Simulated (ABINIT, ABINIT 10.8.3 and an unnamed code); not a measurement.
## ZrZnF6 (Fm-3m): one GW calculation in two programs

Aim: repeat a many-body step on ZrZnF6 (Fm-3m) in a second program.

Method: PBEsol and many-body steps on it, plane waves, in ABINIT 10.8.3 and the unnamed code.

## (1) The structure

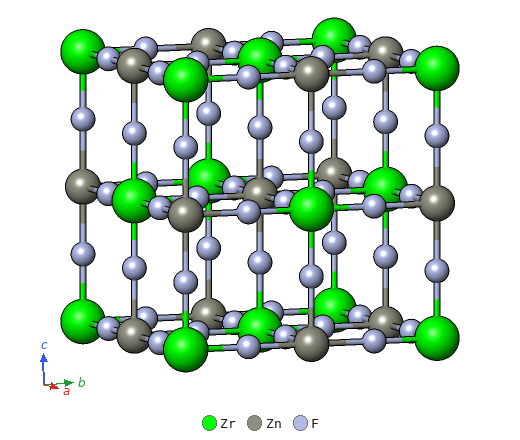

Start, viewed slightly off an axis; zirconium green, zinc grey, fluorine light blue. This picture shows the conventional cell, with its axes. Some periodic images of atoms are drawn too.

Structure file:

```cif
data_structure
_symmetry_space_group_name_H-M 'Fm-3m'
_symmetry_Int_Tables_number 225
_cell_length_a 8.0578
_cell_length_b 8.0578
_cell_length_c 8.0578
_cell_angle_alpha 90.000
_cell_angle_beta 90.000
_cell_angle_gamma 90.000
_cell_volume 523.18
loop_
_atom_site_label
_atom_site_type_symbol
_atom_site_symmetry_multiplicity
_atom_site_Wyckoff_symbol
_atom_site_fract_x
_atom_site_fract_y
_atom_site_fract_z
_atom_site_occupancy
Zr1 Zr 4 a 0.00000 0.00000 0.00000 1
Zn1 Zn 4 b 0.50000 0.00000 0.00000 1
F1 F 24 e 0.24986 0.00000 0.00000 1
```

The cell and positions are those that the Materials Project relaxed with its own functionals (PBE, PBE+U or r2SCAN), kept fixed.

## (2) Empty states on the mesh, 2×2×2 mesh, 273 bands

This step: ABINIT 10.8.3; DFT, PBEsol, plane waves, norm-conserving pseudopotentials.

The sums over transitions need many empty states on a uniform mesh; this step solves for them.

File run.abi:

```
acell 3*1.0 Angstrom
rprim 
  -0.000000000000 4.028896100000 4.028896100000
  4.028896100000 -0.000000000000 4.028896100000
  4.028896100000 4.028896100000 -0.000000000000
ntypat 3
znucl 40 30 9
natom 8
typat 1 2 3 3 3 3 3 3
xred 
  0.000000000000 0.000000000000 0.000000000000
  0.500000000000 0.500000000000 0.500000000000
  0.750139860000 0.249860140000 0.249860140000
  0.249860140000 0.750139860000 0.750139860000
  0.249860140000 0.750139860000 0.249860140000
  0.750139860000 0.249860140000 0.750139860000
  0.249860140000 0.249860140000 0.750139860000
  0.750139860000 0.750139860000 0.249860140000
pp_dirpath "pseudos"
pseudos "Zr.upf, Zn.upf, F.upf"
ecut 38
ngkpt 2 2 2
nshiftk 1
shiftk 0 0 0
kptopt 1
chksymbreak 0
iscf -2
irdden 1
istwfk *1
nband 273
nbdbuf 24
tolwfr 1e-09
nstep 60
prtvol 0
indata_prefix "in"
outdata_prefix "out"
tmpdata_prefix "tmp"
```

Command:

```sh
> OMP_NUM_THREADS=1 mpirun -n 4 abinit run.abi > log
```

Numbers of over 12 decimals in the logs are rounded to 6 here.

The program printed:

```text
.Version 10.8.3 of ABINIT. v10.8.2 released Aug 2026.

 Symmetries : space group Fm -3 m (#225); Bravais cF (face-center cubic)
[... echo of the input left out ...]
== DATASET  1 ==================================================================
-   mpi_nproc: 4, omp_nthreads: 1 (-1 if OMP is not activated)
-    --> not optimal distribution: autoparal keyword recommended in input file <--

--- !DatasetInfo
iteration_state: {dtset: 1, }
dimensions: {natom: 8, nkpt: 3, mband: 273, nsppol: 1, nspinor: 1, nspden: 1, mpw: 9922, }
cutoff_energies: {ecut:  38.0, pawecutdg:  -1.0, }
[...]
2.93430    2.93430    2.95011    2.95011    2.95012    2.95754    2.96212    2.96226
   2.97001    2.97003    2.97014    2.97432    2.97469    2.97983    2.99307    2.99580
   2.99778
 prteigrs : prtvol=0 or 1, do not print more k-points.

== END DATASET(S) ==============================================================
================================================================================

 -outvars: echo values of variables after computation  --------
            nband         273
             nkpt           3
          spgroup         225
 [... the other variables as echoed above ...]

 Calculation completed.
```

Wall time 2.5 min (4 MPI ranks of Arm Neoverse V2, shared host); peak memory 0.46 GiB; 10 min of CPU time.

This step gave:

```
gap                                                           : 6.313 eV
k of the valence top                                          : 0.5, 0, 0
k of the conduction bottom                                    : 0.5, 0, 0
least direct gap                                              : 6.313 eV
k points computed                                             : 3
lowest point of the top converged band, above the valence top : 79.3675 eV
```

On this mesh the gap is 6.313 eV.

The density comes from a self-consistent run that is not shown.

## (3) Screening, 2×2×2 mesh, 123 bands, screening to 114.3 eV

The RPA dielectric matrix is built and inverted for each q.

This step: RPA screening on PBEsol, plane waves, norm-conserving pseudopotentials.

Changes to run.abi since step 2:

```diff
@@ -26,10 +26,11 @@
 chksymbreak 0
-iscf -2
-irdden 1
 istwfk *1
-nband 273
-nbdbuf 24
-tolwfr 1e-09
-nstep 60
-prtvol 0
+occopt 1
+irdwfk 1
+optdriver 3
+nband 123
+ecuteps 4.2
+inclvkb 2
+awtr 1
+symchi 1
 indata_prefix "in"
```

The program printed:

```text
.Version 10.8.3 of ABINIT. v10.8.2 released Aug 2026.

 Symmetries : space group Fm -3 m (#225); Bravais cF (face-center cubic)
[... echo of the input left out ...]
== DATASET  1 ==================================================================
-   mpi_nproc: 4, omp_nthreads: 1 (-1 if OMP is not activated)

--- !DatasetInfo
iteration_state: {dtset: 1, }
dimensions: {natom: 8, nkpt: 3, mband: 123, nsppol: 1, nspinor: 1, nspden: 1, mpw: 9922, }
cutoff_energies: {ecut:  38.0, pawecutdg:  -1.0, }
electrons: {nelect:   7.40000000E+01, charge:   0.00000000E+00, occopt:   1.00000000E+00, tsmear:   1.00000000E-02, }

 SCREENING: Calculation of the susceptibility and dielectric matrices

 Based on a program developped by R.W. Godby, V. Olevano, G. Onida, and L. Reining.
 Incorporated in ABINIT by V. Olevano, G.-M. Rignanese, and M. Torrent.
.Using double precision arithmetic ; gwpc =  8

[... cell and pseudopotentials left out ...]
--------------------------------------------------------------------------------

 ==== K-mesh for the wavefunctions ====
 Number of points in the irreducible wedge :     3
[... list of points left out ...]
 Together with 48 symmetry operations and time-reversal symmetry
 yields     8 points in the full Brillouin Zone.

 ==== Q-mesh for the screening function ====
 Number of points in the irreducible wedge :     3
[... list of points left out ...]
 Together with 48 symmetry operations and time-reversal symmetry
 yields     8 points in the full Brillouin Zone.

 setmesh: FFT mesh size selected  =    40x   40x   40
          total number of points  =        64000

 vcoul_init : cutoff-mode = AUXILIARY_FUNCTION
 q-points for optical limit:   1
     1)      0.000010    0.000020    0.000030

- screening: taking advantage of time-reversal symmetry
- Maximum band index for partially occupied states nbvw = 37
- Remaining bands to be divided among processors   nbcw = 86
- Number of bands treated by each node ~21

 Number of electrons calculated from density =   74.0000; Expected =   74.0000
 average of density, n =  0.083839
 r_s =    1.4174
 omega_plasma =   27.9305 [eV]

 calculating chi0 at frequencies [eV] :
  1    0.000000E+00    0.000000E+00
  2    0.000000E+00    2.793052E+01

--------------------------------------------------------------------------------
  q-point number  1        q = ( 0.000000, 0.000000, 0.000000) [r.l.u.]
--------------------------------------------------------------------------------
[... chi0 elements left out ...]
 For q-point:  0.000010 0.000020 0.000030
  dielectric constant =   2.1577
  dielectric constant without local fields =   2.3176

  Average fulfillment of the sum rule on Im[epsilon] for q-point    1 :     33.82  [%]
[... wings left out ...]
  q-point number  2        q = ( 0.500000, 0.000000, 0.000000) [r.l.u.]
--------------------------------------------------------------------------------
[... chi0 elements left out ...]
  Average fulfillment of the sum rule on Im[epsilon] for q-point    2 :     38.88  [%]

 [... 1 further q-points ...]
```

It took 33 s on 4 MPI ranks; peak memory 1.6 GiB.

This step gave:

| Quantity | Value |
| --- | --- |
| ε∞ with local fields, on this mesh, along the program's q direction | 2.158 |
| the same without local fields | 2.318 |
| plasma frequency | 27.93 eV |
| plane waves in the screening matrix | 339 |

Local fields lower ε∞ by 7 %. On a Γ-centred mesh this coarse the value itself is usually too large, while a short band sum pulls it down.

## (4) ABINIT, norm-conserving, Godby-Needs plasmon pole

The self-energy is evaluated for the states that the input lists, and the levels follow from it, in one-shot runs by the linearised quasiparticle equation.

This step: G0W0 on PBEsol, plane waves, norm-conserving pseudopotentials.

Changes to run.abi since step 3:

```diff
@@ -29,8 +29,17 @@
 irdwfk 1
-optdriver 3
+optdriver 4
 nband 123
+gwcalctyp 0
+ecutsigx 38
+symsigma 1
+nkptgw 2
+kptgw 
+  0.5000000000 0.0000000000 0.0000000000
+  0.0000000000 0.0000000000 0.0000000000
+bdgw 
+  36 40
+  35 40
 ecuteps 4.2
-inclvkb 2
-awtr 1
-symchi 1
+irdscr 1
+ppmodel 1
 indata_prefix "in"
```

The program printed:

```text
.Version 10.8.3 of ABINIT. v10.8.2 released Aug 2026.

 Symmetries : space group Fm -3 m (#225); Bravais cF (face-center cubic)
[... echo of the input left out ...]
== DATASET  1 ==================================================================
-   mpi_nproc: 4, omp_nthreads: 1 (-1 if OMP is not activated)

--- !DatasetInfo
iteration_state: {dtset: 1, }
dimensions: {natom: 8, nkpt: 3, mband: 123, nsppol: 1, nspinor: 1, nspden: 1, mpw: 9922, }
cutoff_energies: {ecut:  38.0, pawecutdg:  -1.0, }
electrons: {nelect:   7.40000000E+01, charge:   0.00000000E+00, occopt:   1.00000000E+00, tsmear:   1.00000000E-02, }

 SIGMA: Calculation of the GW corrections

 Based on a program developped by R.W. Godby, V. Olevano, G. Onida, and L. Reining.
 Incorporated in ABINIT by V. Olevano, G.-M. Rignanese, and M. Torrent.
.Using double precision arithmetic ; gwpc =  8

[... cell and pseudopotentials left out ...]
--------------------------------------------------------------------------------

 ==== K-mesh for the wavefunctions ====
 Number of points in the irreducible wedge :     3
[... list of points left out ...]
 Together with 48 symmetry operations and time-reversal symmetry
 yields     8 points in the full Brillouin Zone.

 ==== Q-mesh for screening function ====
 Number of points in the irreducible wedge :     3
[... list of points left out ...]
 Together with 48 symmetry operations and time-reversal symmetry
 yields     8 points in the full Brillouin Zone.

 vcoul_init : cutoff-mode = AUXILIARY_FUNCTION
 q-points for optical limit:   1
     1)      0.000010    0.000020    0.000030
 setmesh: FFT mesh size selected  =    60x   60x   60
          total number of points  =       216000

 Number of electrons calculated from density =   74.0000; Expected =   74.0000
 average of density, n =  0.083839
 r_s =    1.4174
 omega_plasma =   27.9305 [eV]

 === KS Band Gaps ===
  >>>> For spin  1
   Minimum direct gap =   6.3132 [eV], located at k-point      :   0.5000  0.0000  0.0000
   Fundamental gap    =   6.3132 [eV], Top of valence bands at :   0.5000  0.0000  0.0000
                                       Bottom of conduction at :   0.5000  0.0000  0.0000
 SIGMA fundamental parameters:
 PLASMON POLE MODEL  1
 number of plane-waves for SigmaX                 9841
 number of plane-waves for SigmaC and W            339
 number of plane-waves for wavefunctions          9841
 number of bands                                   123
 number of independent spin polarizations            1
 number of spinorial components                      1
 number of k-points in IBZ                           3
 number of q-points in IBZ                           3
 number of symmetry operations                      48
 number of k-points in BZ                            8
 number of q-points in BZ                            8
 number of frequencies for dSigma/dE                 9
 frequency step for dSigma/dE [eV]                0.25
 number of omega for Sigma on real axis              0
 max omega for Sigma on real axis  [eV]           0.00
 zcut for avoiding poles [eV]                     0.10

 EPSILON^-1 parameters (SCR file):
 dimension of the eps^-1 matrix on file            339
 dimension of the eps^-1 matrix used               339
 number of plane-waves for wavefunctions          9841
 number of bands                                   123
 number of q-points in IBZ                           3
 number of frequencies                               2
 number of real frequencies                          1
 number of imag frequencies                          1

 matrix elements of self-energy operator (all in [eV])

 Perturbative Calculation

--- !SelfEnergy_ee
iteration_state: {dtset: 1, }
kpoint     : [   0.500,    0.000,    0.000, ]
spin       : 1
KS_gap     :    6.313
QP_gap     :   11.149
Delta_QP_KS:    4.836
data: !SigmaeeData |
     Band     E0 <VxcDFT>   SigX SigC(E0)      Z dSigC/dE  Sig(E)    E-E0       E
       36  -1.574 -28.751 -36.306   5.228   0.816  -0.225 -30.651  -1.900  -3.474
       37  -1.574 -28.751 -36.306   5.228   0.816  -0.225 -30.651  -1.900  -3.474
       38   4.739 -16.345  -9.898  -2.943   0.838  -0.194 -13.410   2.935   7.675
       39   4.840 -16.761 -10.298  -2.903   0.834  -0.199 -13.793   2.969   7.809
       40   4.840 -16.761 -10.298  -2.903   0.834  -0.199 -13.793   2.969   7.809

--- !SelfEnergy_ee
iteration_state: {dtset: 1, }
kpoint     : [   0.000,    0.000,    0.000, ]
spin       : 1
KS_gap     :    6.958
QP_gap     :   11.480
Delta_QP_KS:    4.522
data: !SigmaeeData |
     Band     E0 <VxcDFT>   SigX SigC(E0)      Z dSigC/dE  Sig(E)    E-E0       E
       35  -2.188 -22.782 -30.159   5.403   0.798  -0.254 -24.356  -1.574  -3.762
       36  -2.188 -22.782 -30.159   5.403   0.798  -0.254 -24.356  -1.574  -3.762
       37  -2.188 -22.782 -30.159   5.403   0.798  -0.254 -24.356  -1.574  -3.762
       38   4.770 -16.623 -10.168  -2.926   0.835  -0.197 -13.676   2.948   7.718
       39   4.770 -16.623 -10.168  -2.926   0.835  -0.197 -13.676   2.948   7.718
       40   4.770 -16.623 -10.168  -2.926   0.835  -0.197 -13.676   2.948   7.718

== END DATASET(S) ==============================================================
================================================================================

 -outvars: echo values of variables after computation  --------
           etotal      0.0000000000E+00
            nband         123
             nkpt           3
          spgroup         225
 [... the other variables as echoed above ...]

 Calculation completed.
```

Wall time 10 s (4 MPI ranks); peak memory 1.2 GiB.

Numbers from this step:

* G0W0 gap on the points computed: 11.15 eV
* starting gap on the mesh: 6.313 eV
* k of the valence top: 0.5, 0, 0
* k of the conduction bottom: 0.5, 0, 0
* Z at the valence top: 0.816
* Z at the conduction bottom: 0.838
* least direct G0W0 gap on the computed points: 11.15 eV

The gap on the mesh goes from 6.31 eV to 11.15 eV, a correction of +4.84 eV.

## (5) Screening, 2×2×2 mesh, 123 bands, screening to 114.3 eV

This step: RPA screening on PBEsol, plane waves, norm-conserving pseudopotentials.

Changes to run.abi since step 4:

```diff
@@ -29,17 +29,14 @@
 irdwfk 1
-optdriver 4
+optdriver 3
 nband 123
-gwcalctyp 0
-ecutsigx 38
-symsigma 1
-nkptgw 2
-kptgw 
-  0.5000000000 0.0000000000 0.0000000000
-  0.0000000000 0.0000000000 0.0000000000
-bdgw 
-  36 40
-  35 40
 ecuteps 4.2
-irdscr 1
-ppmodel 1
+inclvkb 2
+awtr 1
+symchi 1
+gwcalctyp 2
+nfreqre 16
+freqremax 40 eV
+nfreqim 8
+spmeth 1
+nomegasf 120
 indata_prefix "in"
```

The program printed:

```text
.Version 10.8.3 of ABINIT. v10.8.2 released Aug 2026.

 Symmetries : space group Fm -3 m (#225); Bravais cF (face-center cubic)
[... echo of the input left out ...]
== DATASET  1 ==================================================================
-   mpi_nproc: 4, omp_nthreads: 1 (-1 if OMP is not activated)

--- !DatasetInfo
iteration_state: {dtset: 1, }
dimensions: {natom: 8, nkpt: 3, mband: 123, nsppol: 1, nspinor: 1, nspden: 1, mpw: 9922, }
cutoff_energies: {ecut:  38.0, pawecutdg:  -1.0, }
electrons: {nelect:   7.40000000E+01, charge:   0.00000000E+00, occopt:   1.00000000E+00, tsmear:   1.00000000E-02, }

 SCREENING: Calculation of the susceptibility and dielectric matrices

 Based on a program developped by R.W. Godby, V. Olevano, G. Onida, and L. Reining.
 Incorporated in ABINIT by V. Olevano, G.-M. Rignanese, and M. Torrent.
.Using double precision arithmetic ; gwpc =  8

[... cell and pseudopotentials left out ...]
--------------------------------------------------------------------------------

 ==== K-mesh for the wavefunctions ====
 Number of points in the irreducible wedge :     3
[... list of points left out ...]
 Together with 48 symmetry operations and time-reversal symmetry
 yields     8 points in the full Brillouin Zone.

 ==== Q-mesh for the screening function ====
 Number of points in the irreducible wedge :     3
[... list of points left out ...]
 Together with 48 symmetry operations and time-reversal symmetry
 yields     8 points in the full Brillouin Zone.

 setmesh: FFT mesh size selected  =    40x   40x   40
          total number of points  =        64000

 vcoul_init : cutoff-mode = AUXILIARY_FUNCTION
 q-points for optical limit:   1
     1)      0.000010    0.000020    0.000030

- screening: taking advantage of time-reversal symmetry
- Maximum band index for partially occupied states nbvw = 37
- Remaining bands to be divided among processors   nbcw = 86
- Number of bands treated by each node ~21

 Number of electrons calculated from density =   74.0000; Expected =   74.0000
 average of density, n =  0.083839
 r_s =    1.4174
 omega_plasma =   27.9305 [eV]

 calculating chi0 at frequencies [eV] :
  1    0.000000E+00    0.000000E+00
  2    2.666667E+00    0.000000E+00
  3    5.333333E+00    0.000000E+00
[...]
23    0.000000E+00    7.113418E+01
 24    0.000000E+00    1.001577E+02

--------------------------------------------------------------------------------
  q-point number  1        q = ( 0.000000, 0.000000, 0.000000) [r.l.u.]
--------------------------------------------------------------------------------
[... chi0 elements left out ...]
  [... further frequencies ...]

 No. of calculated frequencies >  15, stop printing
 For q-point:  0.000010 0.000020 0.000030
  dielectric constant =   2.1639
  dielectric constant without local fields =   2.3252

  Average fulfillment of the sum rule on Im[epsilon] for q-point    1 :     33.82  [%]
[... wings left out ...]
  q-point number  2        q = ( 0.500000, 0.000000, 0.000000) [r.l.u.]
--------------------------------------------------------------------------------
[... chi0 elements left out ...]
  [... further frequencies ...]

 No. of calculated frequencies >  15, stop printing
  Average fulfillment of the sum rule on Im[epsilon] for q-point    2 :     38.88  [%]

 [... 1 further q-points ...]
```

Run time: 39 s. Hardware: 4 MPI ranks; peak memory 2.4 GiB.

This step gave:

```yaml
eps_infinity_with_local_fields_on_this_mesh_along_the_program_s_q_direction: 2.164
the_same_without_local_fields: 2.325
plasma_frequency: 27.93 eV
plane_waves_in_the_screening_matrix: 339
```

[end of part 1 of 3]

[Paths, hosts, dates, memory and timing lines, banners, echoed tables and standing remarks are left out of the program output.]

[Logs are printed without paths, hosts, clocks, repeated set-up lines and the standing remarks that a program may print on its own settings, such as how far it seeks lower states.]

[Runs of the session that timed out or met a known fault of the program may be left out.]

[Hosts, paths, dates, database ids (printed as entryN), source tags and the programs' standing remarks are cut or masked in the printed files.]

[G0W0 gaps are taken among the corrected bands and points alone; a level outside them can change the order at an edge.]

[Where the unnamed code stands beside ABINIT at settings called matched, ABINIT's density can come from a denser mesh and the files from another edition; pairs whose starting gaps differed by over 0.03 eV were left out, so agreement reads better than it is.]
